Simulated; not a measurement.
System: CrTe4Au, space group P2/m.

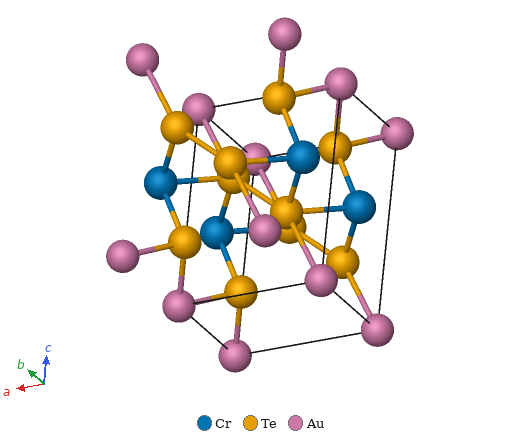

The structure (chromium blue, tellurium orange, gold pink). 1×2×1 cells are drawn. Some periodic images of atoms are drawn too.

```
Cr Te Au
1.0
     5.60790    0.00000    0.00000
     0.00000    4.04164    0.00000
    -0.14488    0.00000    7.57168
Cr Te Au
1 4 1
Direct
  0.00000 0.50000 0.50000
  0.78514 0.50000 0.17000
  0.70269 0.00000 0.61606
  0.21486 0.50000 0.83000
  0.29731 0.00000 0.38394
  0.00000 0.00000 0.00000
```

Level of theory: PBE with U = 3.5 eV on Cr d; plane-wave spin-polarised DFT, collinear, PAW, self-consistent single point; PAW set soft_1. Settings: cutoff 420 eV, 6×6×6 k-mesh, Fermi-Dirac occupations, smearing width 0.05 eV, initial order ferro +, supercell matrix ([1, 0, 0], [0, 1, 0], [0, 0, 1]), start orbitals atoms, PAW set soft 1, starting moments 3 0 0 0 0 0 μB. The run is spin-polarised. Functional: PBE with U = 3.5 eV on Cr d. The cell is a computed entry of a database, at its computed volume; whether it is the phase that this substance takes at low temperature was not checked, so the results belong to this structure alone. This state has no gap, for one spin at least.

**Question.** Predict the site moment.

The site moments add up to 3.05 μB, near the cell's 3.08 μB; the rest lies between the atoms. Symmetry leaves 4 kinds of site among the 6 atoms, and equivalent atoms carry values of equal size. Of the site moment by atom, the largest in size is 3.52 μB, on Cr1.

Site moment by atom:

| atom | site moment (μB) |
| --- | --- |
| Cr1 | 3.52 |
| Te2 | -0.08 |
| Te3 | -0.16 |
| Te4 | -0.08 |
| Te5 | -0.16 |
| Au6 | 0.00 |

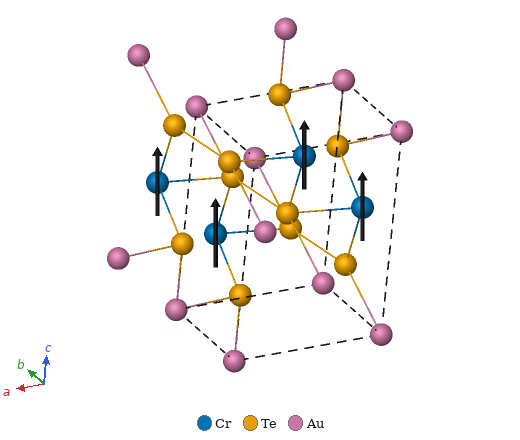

Site moment as arrows, the longest 3.52 μB. Up and down stand for the sign. Arrows give size and sign along the axis of quantisation, drawn up and down the page. 1×2×1 cells are drawn.

Measured cost: 6.5 min on 4 threads of Arm Neoverse V2, shared host (SCF, PBE+U, spin-polarised, CrTe4Au, 6 atoms, k-mesh 6×6×6, cutoff 420 eV).

[Logs and program files are shortened in this print: banners, set-up blocks, solver, clock and traceback lines can be left out without a mark of their own.]

[Logs are printed without paths, hosts, clocks, repeated set-up lines and the standing remarks that a program may print on its own settings, such as how far it seeks lower states.]

[Hosts, paths, dates, database ids (printed as entryN), source tags and the programs' standing remarks are cut or masked in the printed files.]

[Where a cell is said to come from a database of computed structures, the database is the Materials Project.]
